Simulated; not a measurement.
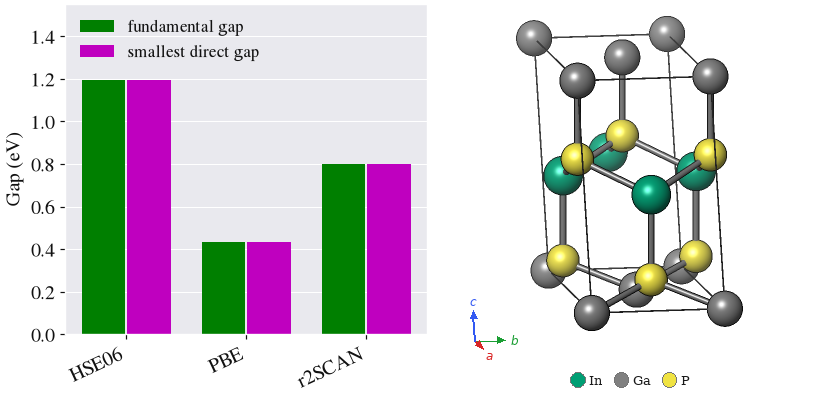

Gaps of InGaP$_{2}$, space group Cm, 4 atoms in the cell, uniaxial (y) strain +3.4%, at several levels of theory on one cell (plane waves and PAW; edges over the mesh and the special points).

Q: How does the gap depend on the level, and does its kind change?

A: In rising order: PBE 0.44 eV, r2SCAN 0.80 eV and HSE06 1.19 eV. It is direct at every level.

Time and hardware: 3 timed runs behind this (inputs of 4 atoms) needed 12 s to 4.3 min of wall time each, on 4 threads of Arm Neoverse V1. The hosts were shared, and the program was a development build.
